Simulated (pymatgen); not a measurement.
# Fe₃S₄ seen with X-rays and with neutrons

Fe₃S₄, cubic, space group Fd3̄m (No. 227), a = 9.876 Å. The two patterns below are simulations from the same structure, for Cu Kα radiation (1.5418 Å) and neutrons of 1.909 Å (without magnetic scattering). The axis d doesn’t depend on the wavelength, so lines of the same planes stand at the same place.

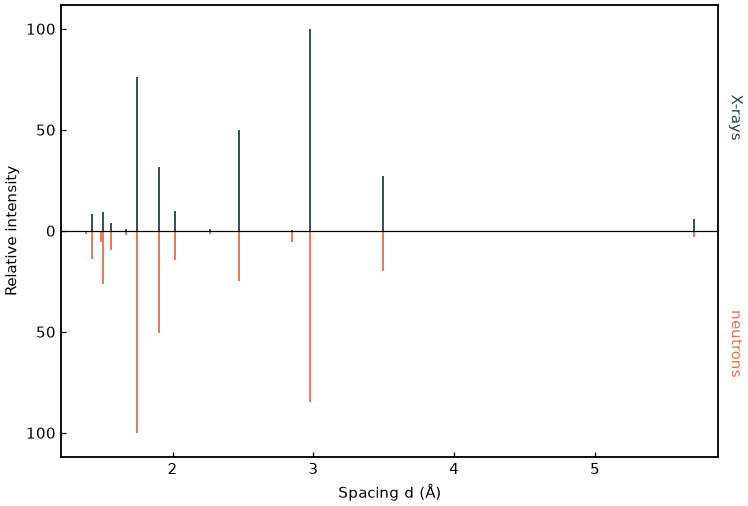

In the range that both cover, (311) (d = 2.978 Å) is the strongest line with X-rays and (440) (d = 1.746 Å) with neutrons. (400) goes from 50 % with X-rays to 25 % with neutrons. X-rays scatter from electrons, so Fe with 26 of them outweighs S with 16, and the atoms' scattering falls off towards small d. Neutrons scatter from nuclei, without such a fall-off, and with scattering lengths that have nothing to do with the number of electrons: 9.4 fm for Fe and 2.8 fm for S. The X-ray pattern was computed with B factors of 1.1 to 1.3 Å², the neutron pattern with the atoms at rest. Both patterns are scaled to their strongest line in the range shown; lines under about 0.5 % are missing.

Wall times of the underlying runs (pymatgen, Fe3S4), all on 1 thread of Arm Neoverse V1, shared host:

| run | wall time |
| --- | --- |
| X-ray powder pattern | 1.5 s |
| neutron powder pattern | 1.4 s |
